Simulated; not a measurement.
# Charge state 0 of V_F in KPF6 (R-3), part 2 of 2

How does the lattice of KPF6 (R-3) respond to V_F at charge 0, and which states lie at the filling edge? The model is a cell of 64 host atoms with 1 F taken out.

Plane-wave PAW DFT, PBEsol; relaxation and single points of a defect supercell.

So far: The structure; Relaxation, PBEsol.

## Step 2: Relaxation, PBEsol (continued)

Level of this step: plane-wave PAW DFT, PBEsol; relaxation of all atoms of a defect supercell.

Step by step:

| step | energy less that of the first step (eV) | largest force component (eV/Å) |
| --- | --- | --- |
| 1 | 0.0000 | 3.0584 |
| 2 | -0.7072 | 2.0742 |
| 3 | -1.1953 | 0.7704 |
| 4 | -1.2728 | 0.1390 |
| 5 | -1.2962 | 0.1717 |
| 6 | -1.3024 | 0.0415 |
| 7 | -1.3031 | 0.0226 |
| 8 | -1.3033 | 0.0143 |
| 9 | -1.3033 | 0.0109 |
| 10 | -1.3034 | 0.0056 |

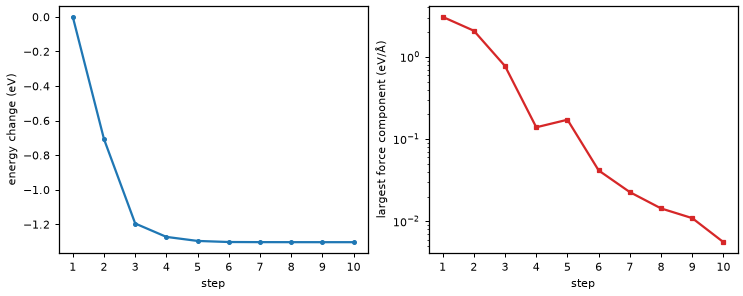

Energy and largest force along the relaxation.

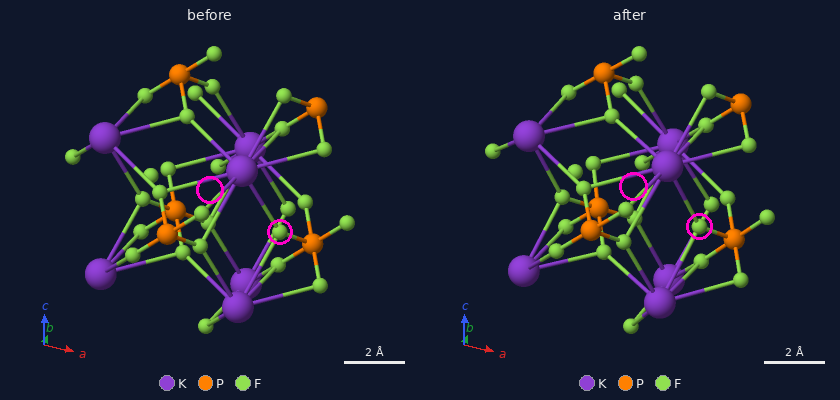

Before and after: the atoms that start within 5 Å of the centre. F45, which moves most, is ringed if it is among them. A ring with no atom in it marks the empty centre. Bonds to atoms that aren't drawn are left out.

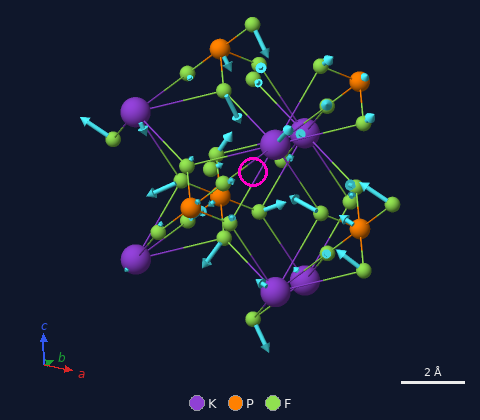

Displacements in the relaxation from the typed sites near the centre, exaggerated, the mean shift taken out; the longest in the cell stands for 0.17 Å. A ring marks the centre wherever it is empty. Bonds to atoms that aren't drawn are left out.

The atoms that moved most (Å, from the sites as typed, ahead of the random displacement, the mean shift of all atoms taken out):

| atom | dx | dy | dz | length |
| --- | --- | --- | --- | --- |
| F45 | -0.159 | -0.054 | -0.019 | 0.169 |
| F44 | -0.019 | 0.154 | 0.004 | 0.156 |
| K41 | 0.125 | -0.079 | 0.031 | 0.151 |
| F14 | -0.087 | 0.010 | -0.111 | 0.142 |
| F23 | -0.078 | 0.042 | 0.110 | 0.141 |
| F11 | -0.074 | -0.111 | -0.043 | 0.141 |
| F37 | -0.057 | 0.071 | -0.106 | 0.140 |
| F6 | 0.093 | 0.096 | -0.038 | 0.139 |

The largest force component ends at 0.0056 eV/Å, within the tolerance of 0.01 eV/Å. The energy fell by 1.30 eV, counted from the randomly displaced start.

The atoms nearest to the centre after the run:

| atom | distance (Å) |
| --- | --- |
| P57 | 1.653 |
| F51 | 2.235 |
| F32 | 2.238 |
| F37 | 2.435 |
| F14 | 2.439 |
| F45 | 2.771 |
| F44 | 2.792 |
| K56 | 2.935 |

## Step 3: Single point on the relaxed structure

This run also reports how far each state near the gap is spread, and the spin density at the nuclei.

q0_M1.point/input.yaml reads:

```yaml
crystal:
  checkpoint: "../q0_M1.relax_smeared.run"
  host: checkpoint
basis:
  ecutwfc: 340
  xc_grid: 2
hamiltonian:
  xc: pbesol
kpoints:
  mp_grid: { grid: [1, 1, 1] }
magnetization:
  spin_polarized: true
  initial_magnetization: 1
  spin_locking: { lock_magnetization: hard }
scf:
  occupations: { method: fermi_dirac, width: 0.01 }
  max_iter: 80
output:
  forces: true
  eigenvalues: true
  charged_corrections:
    epsilon: [1.88, 1.88, 1.92]
    static_epsilon: [7.64, 7.64, 5.17]
    defect_position: [0.624498, 0.462515, 0.61342]
  eigenstates: { localisation: true }
  populations: true
  efg: {}
  band_densities: [{ bands: [v1, v1] }, { bands: [c1, c1] }]
  write_density: true
  write_potential: true
  volumetric_format: npy
  elf: true
checkpoint:
  read: "../q0_M1.relax_smeared.run"
  write: "../q0_M1.point.run"
  compress: false
  write_wavefunctions: false
  write_every: 100000
```

Launch:

```console
dft run input.yaml --threads 4 --pin off --max-ram 7536MiB --backend cpu --events-out ev --progress --plain --runs-dir out
```

Numbers of over 12 decimals in the logs are rounded to 6 here.

The program printed:

```text
[...]
crystal.checkpoint: the structure is that of <dir>, a `relax` run, at its step 10: its result, under pbesol at a charge of 0 e; 63 atoms read, 0 with a starting moment; crystal.structure_sha256 for this input is
[...]
Crystal: 63 atoms, lattice volume = 872.245 Å³
Basis set: ecut = 340 eV, 12393 PW (Γ), exchange–correlation on 120×120×120 points (8 copies of the dense FFT grid, shifted against one another)
Bands: 284, of which v1, the nominal top of the filled ones, is band 221 counted from 1 (220 counted from 0)
Symmetry: 1 space group operations
[...]
k-points: 1
[...]
Stability of the state it starts from, as read at its close in the collinear treatment: not read negative (Ritz values of 1 − χ₀K, real part plus size of imaginary part, from 1.0 to 1.3, by its mixing steps under no symmetry); [...]
Starting moments: Σ|m| = 1 μB on 63 of 63 sites; this step starts from the density that it was given
[...]
SCF iter   1: F=—  HF=-55706.994996 eV  |F-HF|=—  |Δ(HF+E_count)|=         —  Δρ=1.08e-6 (↑9.95e-7 ↓1.08e-6)  dr2=3.48e-8  dr2_m=1.22e-10  M=1.000 μB ∫|m|=1.048 μB  β_m=0.30  ethr=2.50e-11  ⟨swp⟩=5.0  Hψ=1392  notcnv=0
[...]
SCF iter   2: F=-55706.994996 eV  HF=-55706.994996 eV  |F-HF|=2.18e-10  |Δ(HF+E_count)|=  7.79e-10  Δρ=5.70e-7 (↑5.44e-7 ↓5.70e-7)  dr2=1.58e-8  dr2_m=4.60e-11  M=1.000 μB ∫|m|=1.048 μB  ethr=7.90e-12  ⟨swp⟩=8.5  Hψ=2812  notcnv=0
SCF 1 converged in 2 iterations: F = -55706.994996 eV  dr2 = 1.58e-8
[...]
SCF converged after 2 iterations
[...]
Magnetization: 1.0000 μB (221.0000 up, 220.0000 down)
Absolute magnetization: 1.0556 μB (∫|ρ↑−ρ↓|, with the PAW one-centre terms)
[...]
Per-site moments (μB) at R_I (Å): [(0.000562844, 1.164380), (1.9879030399297748e-5, 0.669593), (1.050361563718969e-5, 0.671908), [... 60 left out ...]
Free energy (F): -55706.994996 eV
[...]
Internal energy: -55706.994996 eV  (E = F + TS)
E sigma→0 (E₀):  -55706.994996 eV
Fermi energy:    5.043493 (↑ 5.983944, ↓ 3.132914) eV
[...]
--- Forces (eV/Å), atoms counted from 1 ---
  atom   1  K      0.00169954     0.00091631     0.00260224
  atom   2  P     -0.00557393     0.00108761    -0.00500724
  [... 11 atoms left out ...]
  atom  14  F     -0.00208426    -0.00082467    -0.00067483
  [... 8 atoms left out ...]
  atom  23  F      0.00063149     0.00010199    -0.00021205
  [... 8 atoms left out ...]
  atom  32  F     -0.00016813     0.00005307     0.00079202
  [... 4 atoms left out ...]
  atom  37  F      0.00061241     0.00122624    -0.00042865
  [... 3 atoms left out ...]
  atom  41  K     -0.00047357    -0.00112937    -0.00296395
  [... 2 atoms left out ...]
  atom  44  F     -0.00085995     0.00052064    -0.00068516
  atom  45  F     -0.00010555     0.00122211     0.00124405
  [... 5 atoms left out ...]
  atom  51  F     -0.00095641     0.00033137     0.00071167
  [... 4 atoms left out ...]
  atom  56  K     -0.00173052    -0.00037528    -0.00221418
  atom  57  P      0.00294407    -0.00033124    -0.00013808
  [... 6 atoms left out ...]
  max |Σ_I F_I| component: 4.07e-5 eV/Å
--- PAW observables at the nuclei: V_zz in 10²¹ V/m², potentials from the cell's mean, atoms counted from 1 ---
  [... 26 lines on atoms farther from the defect left out ...]
  atom  14  F  V_zz =   +16.234843   η = 0.1457   by run symmetry: allowed
            electrostatic potential = -733.190390 V   contact ρ = 3110.936709 e/Å³   contact ρ_s (e/Å³): all electrons +0.818365, valence +1.020410
  [... 16 lines on atoms farther from the defect left out ...]
  atom  23  F  V_zz =   +18.353330   η = 0.0750   by run symmetry: allowed
[...]
atom  32  F  V_zz =   +16.166480   η = 0.1758   by run symmetry: allowed
[...]
atom  37  F  V_zz =   +16.231386   η = 0.1560   by run symmetry: allowed
[...]
atom  41  K  V_zz =    +0.466221   η = 0.4581   by run symmetry: allowed
[...]
atom  44  F  V_zz =   +18.329849   η = 0.0741   by run symmetry: allowed
[...]
atom  45  F  V_zz =   +18.287576   η = 0.0759   by run symmetry: allowed
[...]
atom  51  F  V_zz =   +16.183019   η = 0.1662   by run symmetry: allowed
[...]
atom  56  K  V_zz =    +0.621631   η = 0.2855   by run symmetry: allowed
[...]
atom  57  P  V_zz =    -5.398036   η = 0.0199   by run symmetry: allowed
[...]
--- Band table (eV) ---
[...]
--- Löwdin populations: 63 sites ---
  site symbol       q [e]    m [muB]
     0      K      8.1658     0.0103
     1      P      2.5894     0.0002
  [... 11 atoms left out ...]
    13      F      7.4722     0.0717
  [... 8 atoms left out ...]
    22      F      7.4557     0.0006
  [... 8 atoms left out ...]
    31      F      7.4695     0.0741
  [... 4 atoms left out ...]
    36      F      7.4716     0.0720
  [... 3 atoms left out ...]
    40      K      8.1580     0.0056
  [... 2 atoms left out ...]
    43      F      7.4692     0.0004
    44      F      7.4698     0.0004
  [... 5 atoms left out ...]
    50      F      7.4697     0.0743
  [... 4 atoms left out ...]
    55      K      8.1659     0.0114
    56      P      3.0712     0.6121
  [... 6 atoms left out ...]
  spilling = 0.008237 (of n_electrons = 441.000000)
--- Band densities, each state counted as filled ---
  window                                       electrons  max residual (eV)  cut levels
  bands: [v1, v1]                    1.000000 + 1.000000             4.5e-5           0
  bands: [c1, c1]                    1.000000 + 1.000000             1.9e-5           0
```

Wall time 7.7 s (4 threads of Intel Xeon 6975P-C (Granite Rapids), shared host); peak memory 1.4 GiB.

From eigenstates.tsv, first k-point; energies on the run's zero. The participation number counts the atoms that a state is spread over, of 63; bands count from 0.

| spin | band | energy (eV) | occupation | participation | largest share on | share |
| --- | --- | --- | --- | --- | --- | --- |
| down | 214 | 0.106 | 1.00 | 25.5 | F35 | 0.08 |
| down | 215 | 0.123 | 1.00 | 26.5 | F40 | 0.07 |
| down | 216 | 0.203 | 1.00 | 25.1 | F13 | 0.06 |
| down | 217 | 0.206 | 1.00 | 24.9 | F59 | 0.06 |
| down | 218 | 0.263 | 1.00 | 11.2 | F32 | 0.15 |
| down | 219 | 0.374 | 1.00 | 36.3 | F51 | 0.06 |
| down | 220 | 5.891 | 0.00 | 4.1 | P57 | 0.44 |
| down | 221 | 7.844 | 0.00 | 59.5 | P57 | 0.03 |
| down | 222 | 9.260 | 0.00 | 29.3 | P18 | 0.09 |
| down | 223 | 9.289 | 0.00 | 27.6 | P49 | 0.08 |
| down | 224 | 9.396 | 0.00 | 18.4 | P2 | 0.16 |
| up | 215 | 0.116 | 1.00 | 31.7 | F59 | 0.05 |
| up | 216 | 0.200 | 1.00 | 23.9 | F13 | 0.06 |
| up | 217 | 0.205 | 1.00 | 25.5 | F60 | 0.05 |
| up | 218 | 0.212 | 1.00 | 16.9 | F32 | 0.11 |
| up | 219 | 0.361 | 1.00 | 45.2 | F54 | 0.03 |
| up | 220 | 4.196 | 1.00 | 3.6 | P57 | 0.48 |
| up | 221 | 7.772 | 0.00 | 60.4 | P18 | 0.02 |
| up | 222 | 9.251 | 0.00 | 31.6 | P18 | 0.09 |
| up | 223 | 9.287 | 0.00 | 27.6 | P49 | 0.08 |
| up | 224 | 9.384 | 0.00 | 19.6 | P2 | 0.15 |
| up | 225 | 9.502 | 0.00 | 37.1 | P42 | 0.09 |

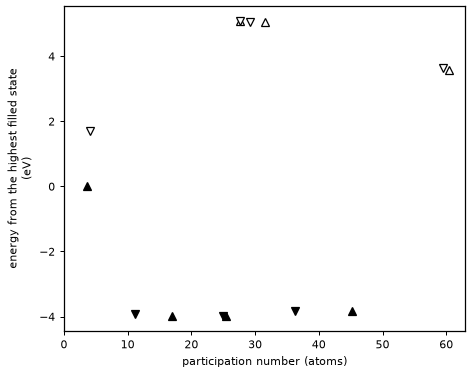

States next to the filling edge at the first k-point: energy against spread. Filled marks are occupied, open marks empty; triangles up and down are the spins.

Under PBEsol at the zone centre alone, the highest filled state is spin up, spread over 4 of 63 atoms, and the lowest empty one, 1.70 eV above it, is spin down, spread over 4 of 63 atoms.

Valence electrons by atom (Löwdin), nearest atoms first, with the excess over far atoms of the same element, which can also hold differences between inequivalent host sites (the log counts sites from 0):

| atom | distance from the centre (Å) | electrons | excess |
| --- | --- | --- | --- |
| P57 | 1.65 | 3.071 | 0.482 |
| F51 | 2.24 | 7.470 | 0.005 |
| F32 | 2.24 | 7.470 | 0.004 |
| F37 | 2.43 | 7.472 | 0.006 |
| F14 | 2.44 | 7.472 | 0.007 |
| F45 | 2.77 | 7.470 | 0.005 |
| F44 | 2.79 | 7.469 | 0.004 |
| K56 | 2.94 | 8.166 | 0.006 |

The largest moments in the atoms' spheres: P57 0.14, F51 0.08, F32 0.08, F37 0.08, F14 0.08, F23 0.00 μB.

Contact couplings A = (2/3) μ0 ge μB gN μN ρs / (2S h), for each element's most abundant magnetic isotope:

| atom | isotope | distance from the centre (Å) | contact spin density (e/Å³) | A (MHz) |
| --- | --- | --- | --- | --- |
| P57 | 31P | 1.65 | 14.6 | 3913.8 |
| F32 | 19F | 2.24 | 0.848 | 528.5 |
| F51 | 19F | 2.24 | 0.843 | 525.5 |
| F14 | 19F | 2.44 | 0.818 | 510.2 |
| F37 | 19F | 2.43 | 0.812 | 506.1 |
| F23 | 19F | 3.26 | 0.0537 | 33.5 |
| F44 | 19F | 2.79 | 0.0297 | 18.5 |
| F45 | 19F | 2.77 | 0.0265 | 16.5 |
| F36 | 19F | 3.33 | 0.0136 | 8.5 |
| F52 | 19F | 5.10 | 0.0134 | 8.4 |

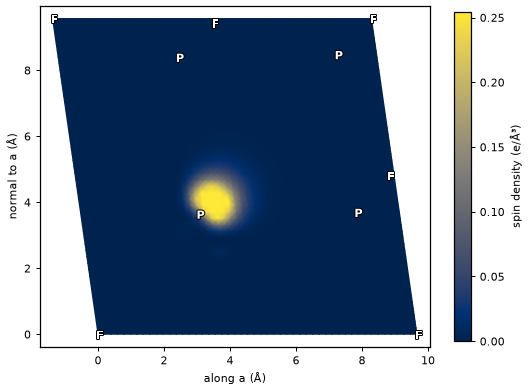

Spin density in the ac plane at fractional y = 0.463, through the centre, with atoms of F and P within 0.45 Å of it.

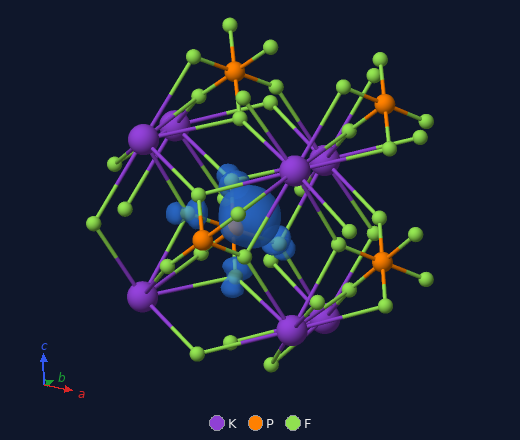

Surface of spin density = 0.045 e/Å³, which holds about 70 % of the integral of its size. Atoms within 5.5 Å of the centre are drawn.

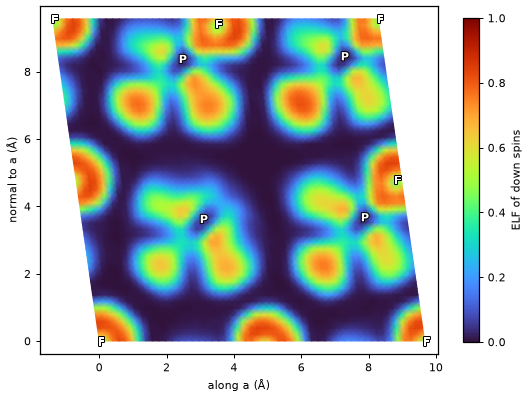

ELF of down spins in the ac plane at fractional y = 0.463, through the centre, with atoms of F and P within 0.45 Å of it. It is the smooth field of the valence electrons, not physical close to the nuclei.

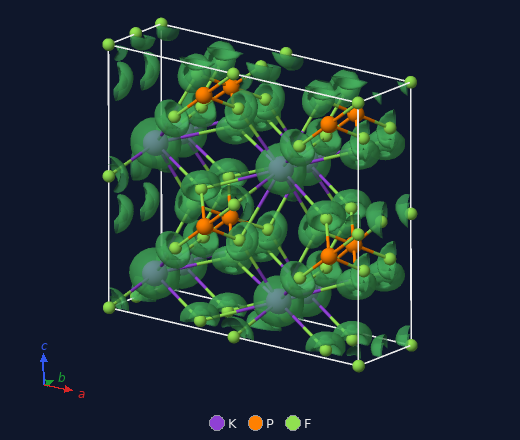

Surface of ELF of down spins = 0.81. Bonds to atoms that aren't drawn are left out.

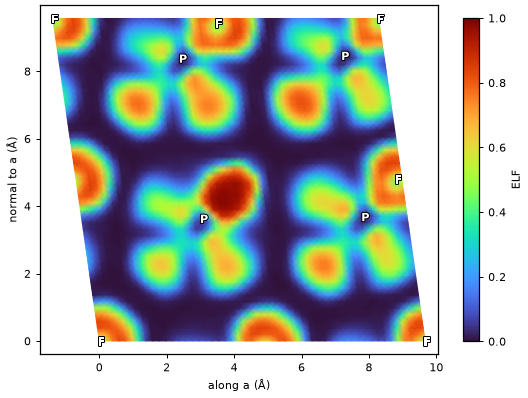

ELF in the ac plane at fractional y = 0.463, through the centre, with atoms of F and P within 0.45 Å of it. It is the smooth field of the valence electrons, not physical close to the nuclei.

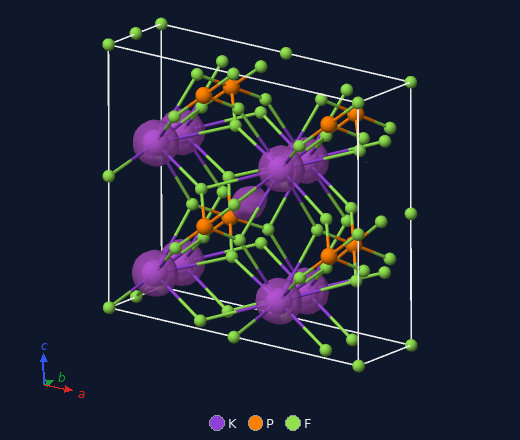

Surface of ELF = 0.85. Bonds to atoms that aren't drawn are left out.

From the caveats of place-levels on the PBEsol run of this state at the zone centre alone, each cut to its opening words:

- charge 0 (1 μB): its only k-point is the zone centre, where a defect's energies can be off by tenths of an eV or more

## Step 4: What came out

```yaml
charge: 0
total_moment: 1.00 μB, locked in the input
energy_gained_in_the_first_finished_relaxation_of_this_state_as_set_up: 1.30 eV, from the randomly displaced start
largest_displacement_from_the_ideal_sites: 0.17 Å
atoms_nearest_to_the_centre: P 1.65, F 2.24, F 2.24, F 2.43, F 2.44, F 2.77, F 2.79 Å
highest_filled_state_at_the_first_k_point: spin up, spread over 4 of 63 atoms
lowest_empty_state_at_the_first_k_point: 1.70 eV above it, spin down, spread over 4 of 63 atoms
largest_contact_hyperfine_coupling: 3914 MHz (31P, P57)
```

In words: At charge 0 the cell relaxes by 1.30 eV from its start (a figure that depends in part on that start) in its first finished relaxation; after the last one (PBEsol) atoms stand up to 0.17 Å from the ideal sites; at the first k-point the highest filled state is spread over 4 of 63 atoms and the lowest empty one lies 1.70 eV above it. place-levels (PBEsol) holds charge 0 at 1 μB. The energy fell by 1.303 eV from the randomly displaced start; against the sites as typed, F45 ends farthest off, by 0.17 Å, once the mean shift is taken out. Limits: sampling at the zone centre alone can move energies of charged and open-shell states by tenths of an eV or more in cells of this size; PBEsol makes the gap too small and tends to spread out bound carriers.

[Logs are printed without paths, hosts, clocks, repeated set-up lines and the standing remarks that a program may print on its own settings, such as how far it seeks lower states.]

[Hosts, paths, dates, database ids (printed as entryN), source tags and the programs' standing remarks are cut or masked in the printed files.]

[A defect's name tells the site on which it was built; relaxed atoms can leave that site.]

[For some hosts the program warned that the k-mesh of the response run may be too coarse for force constants and the static dielectric constant; such warnings are not shown here.]
